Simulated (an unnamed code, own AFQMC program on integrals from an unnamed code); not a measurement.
# SiH (doublet): AFQMC on the coupled-cluster ladder as a fragment species, def2-TZVP, part 2 of 2

unnamed code, Gaussian basis, and an in-house AFQMC program on its integrals; all values are calculated; def2-TZVP, frozen cores. The steps go on from the part before.

**14. CCSD(T) on UHF**

File in.yaml:

```yaml
crystal:
  periodic: [false, false, false]
  atoms:
    - {symbol: Si, position_ang: [0.471800, 0.891731, 0.616764]}
    - {symbol: H, position_ang: [0.593500, 1.427669, -0.821764]}
basis:
  gaussian: {orbitals: def2-TZVPP}
magnetization: {spin_polarized: true, initial_magnetization: 1}
correlation: {method: ccsd_t, electrons: outside_noble_gas}
```

The run is started by

```
> dft run in.yaml --threads 1 --pin off --events-out ev --progress --plain --max-ram 24576MiB --backend cuda --devices 0, --max-vram 18GiB
```

Standard output, shortened:

```text
Functional definition: HF
  name "HF"
  cite "Fock, Z. Phys. 61, 126 (1930) doi:10.1007/BF01340294"
  parent pbe
[...]
320 factors; integrals over basis functions are off by at most 1.1e-3 eV
[...]
mean field -7875.90025954 eV, -289.4339960611 hartree, gradient 2.1e-6 eV, S^2 0.791635; 10 other end points of the search recorded, 0 dependent functions left out
determinant -7875.90025954 eV, -289.4339960611 hartree, with singles and doubles -7878.81839169 eV, -289.5412354397 hartree
determinant -7873.67430508 eV, -289.3521937435 hartree, with singles and doubles -7876.39963918 eV, -289.4523479243 hartree
determinant -7873.59465416 eV, -289.3492666264 hartree, with singles and doubles -7876.24238256 eV, -289.4465688504 hartree
determinant -7872.40900142 eV, -289.3056946919 hartree, with singles and doubles -7875.45337704 eV, -289.4175734321 hartree
determinant -7875.90005886 eV, -289.4339886862 hartree, with singles and doubles -7878.82048741 eV, -289.5413124560 hartree
determinant -7875.90025954 eV, -289.4339960611 hartree, with singles and doubles -7878.75483277 eV, -289.5388996924 hartree
determinant -7875.90005886 eV, -289.4339886862 hartree, with singles and doubles -7878.75548150 eV, -289.5389235328 hartree
[...]
5 core orbitals not correlated: weight in the atoms' cores, before any rotation towards them, 1.000 or more for the frozen orbitals, at most 0.000 for the correlated occupied ones
reference -7875.90005886 eV, -289.4339886862 hartree; 3, 2 occupied and 48, 49 virtual orbitals, 320 factors
second order -2.19631333 eV of doubles, -0.00000000 eV of singles
cycle   1  -2.85542131 eV  change    1.3e-6 eV  update   1.8e-6
perturbative correction -0.08315526 eV, -0.0030558993 hartree
Total energy: -7878.83863542 eV, -289.5419793831 hartree
```

Wall time 4.9 s (1 × NVIDIA H100 80GB HBM3 with 1 thread of AMD EPYC 7R13 (Zen 3), shared host); peak host memory 1.6 GiB.

From the report: ⟨S²⟩ of the determinant 0.773 (pure doublet: 0.75); correlation -2.9386 eV; T1 0.019; largest double amplitude 0.08.

**15. CCSD(T) on UHF**

Edit in.yaml of step 14 so:

```diff
@@ -6,3 +6,3 @@
 basis:
-  gaussian: {orbitals: def2-TZVPP}
+  gaussian: {orbitals: "def2-QZVPP.json"}
 magnetization: {spin_polarized: true, initial_magnetization: 1}
```

The command is unchanged.

Standard output, shortened:

```text
Functional definition: HF
  name "HF"
  cite "Fock, Z. Phys. 61, 126 (1930) doi:10.1007/BF01340294"
  parent pbe
[...]
584 factors; integrals over basis functions are off by at most 1.2e-3 eV
[...]
mean field -7876.12812806 eV, -289.4423700749 hartree, gradient 2.9e-6 eV, S^2 0.795467; 10 other end points of the search recorded, 0 dependent functions left out
determinant -7876.12812806 eV, -289.4423700749 hartree, with singles and doubles -7879.20908683 eV, -289.5555932213 hartree
determinant -7873.91148069 eV, -289.3609097863 hartree, with singles and doubles -7876.77148490 eV, -289.4660130026 hartree
determinant -7873.82695467 eV, -289.3578035127 hartree, with singles and doubles -7876.61276213 eV, -289.4601800483 hartree
determinant -7872.65510420 eV, -289.3147388020 hartree, with singles and doubles -7875.87099565 eV, -289.4329206332 hartree
determinant -7876.12786061 eV, -289.4423602462 hartree, with singles and doubles -7879.21506163 eV, -289.5558127910 hartree
determinant -7876.12812806 eV, -289.4423700749 hartree, with singles and doubles -7879.09129453 eV, -289.5512644340 hartree
determinant -7876.12786061 eV, -289.4423602462 hartree, with singles and doubles -7879.09206712 eV, -289.5512928264 hartree
5 core orbitals not correlated: weight in the atoms' cores, before any rotation towards them, 1.000 or more for the frozen orbitals, at most 0.000 for the correlated occupied ones
reference -7876.12786061 eV, -289.4423602462 hartree; 3, 2 occupied and 92, 93 virtual orbitals, 584 factors
second order -2.35624969 eV of doubles, -0.00000000 eV of singles
cycle   1  -2.96420511 eV  change    1.4e-6 eV  update   2.1e-6
perturbative correction -0.09389728 eV, -0.0034506613 hartree
Total energy: -7879.18596300 eV, -289.5547434360 hartree
```

Wall time 7 s (1 × NVIDIA H100 80GB HBM3 with 1 thread of AMD EPYC 7R13 (Zen 3), shared host); peak host memory 1.6 GiB.

From the report: ⟨S²⟩ of the determinant 0.774 (pure doublet: 0.75); correlation -3.0581 eV; T1 0.020; largest double amplitude 0.07.

**16. Phaseless AFQMC, CISD trial on UHF**

It reads the integrals that the CCSD(T) run on this determinant wrote.

The run is started by

```
> afqmc ham --method phaseless --trial cisd --walkers 4000 --populations 20 --least-time 60 --time-step 0.005 --steps-per-block 50 --equilibration-blocks 28 --max-blocks 4000 --target-error 0.00014 --factor-cut 1e-05 --start spin_pure --seed 929 --release-times 0.24,0.51,0.99,1.62,2.4 --release-step 0.03 --release-every 3 --taylor-order 6
```

Standard output:

```text
orbitals 38  electrons 3 2  factors 256 of 266
reference energy -289.43377530 Eh
CCSD correlation -0.10123619 Eh in 11 cycles, weight of the determinant in the CISD state 0.9154
energy of the start -289.534772 Eh
 block  time / (1/Eh)  mean weight  energy / Eh
     1     0.250  1.0002  -289.534593
     2     0.500  1.0000  -289.535053
     3     0.750  0.9999  -289.535658
     4     1.000  0.9999  -289.536192
     5     1.250  1.0000  -289.536617
     6     1.500  0.9997  -289.536920
     7     1.750  0.9999  -289.537299
     8     2.000  1.0000  -289.537542
     9     2.250  0.9999  -289.537627
    10     2.500  1.0001  -289.537807
    11     2.750  1.0001  -289.537900
    12     3.000  0.9999  -289.538126
    13     3.250  0.9999  -289.538126
    14     3.500  0.9999  -289.538383
    15     3.750  1.0000  -289.538214
    16     4.000  1.0001  -289.538230
    17     4.250  1.0000  -289.538420
    18     4.500  0.9999  -289.538691
    19     4.750  1.0000  -289.538416
    20     5.000  1.0001  -289.538216
    21     5.250  0.9998  -289.538163
    22     5.500  0.9999  -289.538145
    23     5.750  1.0001  -289.538263
    24     6.000  1.0002  -289.538347
    25     6.250  1.0000  -289.538334
    26     6.500  1.0000  -289.538347
    27     6.750  1.0001  -289.538378
    28     7.000  1.0001  -289.538313
    29     7.250  1.0000  -289.538444
    30     7.500  1.0000  -289.538491
    31     7.750  0.9998  -289.538237
    32     8.000  1.0001  -289.538315
    33     8.250  1.0002  -289.538220
    34     8.500  1.0003  -289.538269
    35     8.750  1.0003  -289.538491
    36     9.000  1.0001  -289.538346
    37     9.250  0.9999  -289.538416
    38     9.500  0.9999  -289.538133
    39     9.750  1.0001  -289.538269
    40    10.000  0.9999  -289.538478
    41    10.250  0.9999  -289.538449
    42    10.500  0.9999  -289.538615
    43    10.750  1.0001  -289.538405
    44    11.000  0.9999  -289.538492
    45    11.250  1.0001  -289.538391
    46    11.500  1.0003  -289.538362
    47    11.750  0.9999  -289.538462
    48    12.000  0.9999  -289.538504
    49    12.250  1.0000  -289.538333
    50    12.500  1.0002  -289.538491
    51    12.750  0.9999  -289.538295
    52    13.000  0.9999  -289.538308
    53    13.250  1.0003  -289.538480
    54    13.500  1.0001  -289.538765
    55    13.750  1.0001  -289.538258
    56    14.000  1.0000  -289.538234
    57    14.250  0.9999  -289.538143
    58    14.500  0.9997  -289.538681
    59    14.750  0.9998  -289.538355
    60    15.000  1.0001  -289.538406
    61    15.250  1.0000  -289.538563
    62    15.500  0.9998  -289.538393
    63    15.750  0.9999  -289.538389
    64    16.000  1.0002  -289.538356
    65    16.250  1.0000  -289.538340
    66    16.500  1.0001  -289.538422
    67    16.750  0.9998  -289.538433
    68    17.000  0.9999  -289.538506
    69    17.250  1.0001  -289.538462
    70    17.500  1.0003  -289.538472
    71    17.750  1.0000  -289.538339
    72    18.000  0.9998  -289.538411
    73    18.250  1.0001  -289.538382
    74    18.500  0.9998  -289.538439
    75    18.750  1.0000  -289.538366
    76    19.000  0.9999  -289.538305
    77    19.250  0.9997  -289.538423
    78    19.500  1.0003  -289.538579
error from the spread of 20 populations
released: time / (1/Eh)  energy / Eh  error  mean overlap
  0.24  -289.538478  0.000046  0.9990
  0.51  -289.538578  0.000035  0.9952
  0.99  -289.538677  0.000038  0.9925
  1.62  -289.538713  0.000041  0.9929
  2.40  -289.538774  0.000045  0.9902
energy -289.538402 +/- 0.000048 Eh
```

Hardware: 1 × NVIDIA H100 80GB HBM3 with 2 threads of AMD EPYC 7R13 (Zen 3), shared host.

Energy -7878.7413 ± 0.0013 eV. Caveats: constraint bias not in the error.

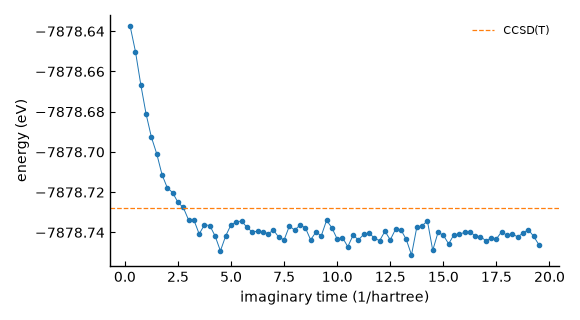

Block energies along the walk.

**17. AFQMC on the ladder**

The full CI on restricted orbitals is not used as the yardstick for these unrestricted rows.

On the UHF determinant, counted from CCSDTQ (a yardstick, not exact):

| level | energy (eV) | from CCSDTQ (kJ/mol) | statistical error (kJ/mol) |
| --- | --- | --- | --- |
| HF | -7875.8943 | +275.7 |  |
| MP2 | -7877.9742 | +75.1 |  |
| CCSD | -7878.6490 | +10.0 |  |
| CCSD(T) | -7878.7278 | +2.4 |  |
| CCSDT(Q) | -7878.7518 | 0.0 |  |
| CCSDTQ | -7878.7522 | 0.0 |  |
| Phaseless AFQMC, CISD trial, step 0.005, 4000 walkers | -7878.7413 | +1.0 | 0.1 |

The functionals' totals stand on their own zeros and serve differences with other points: PBE -7886.865 eV; r2SCAN -7890.102 eV; PBE0 -7887.603 eV; B3LYP -7891.666 eV; wB97M-V -7890.355 eV; B2PLYP -7887.680 eV.

**18. Outcome**

What follows sums up all 2 parts.

| quantity | value |
| --- | --- |
| CCSD(T) on UHF from CCSDTQ | +2.4 kJ/mol |
| Phaseless AFQMC, CISD trial on UHF from CCSDTQ | +1.0 ± 0.1 kJ/mol |

What this shows: On UHF the phaseless walk with the CISD trial lies +1.0 kJ/mol from CCSDTQ, 8 times its error bar. Error bars are statistical and leave out the constraint, the time step and what remains of the start.
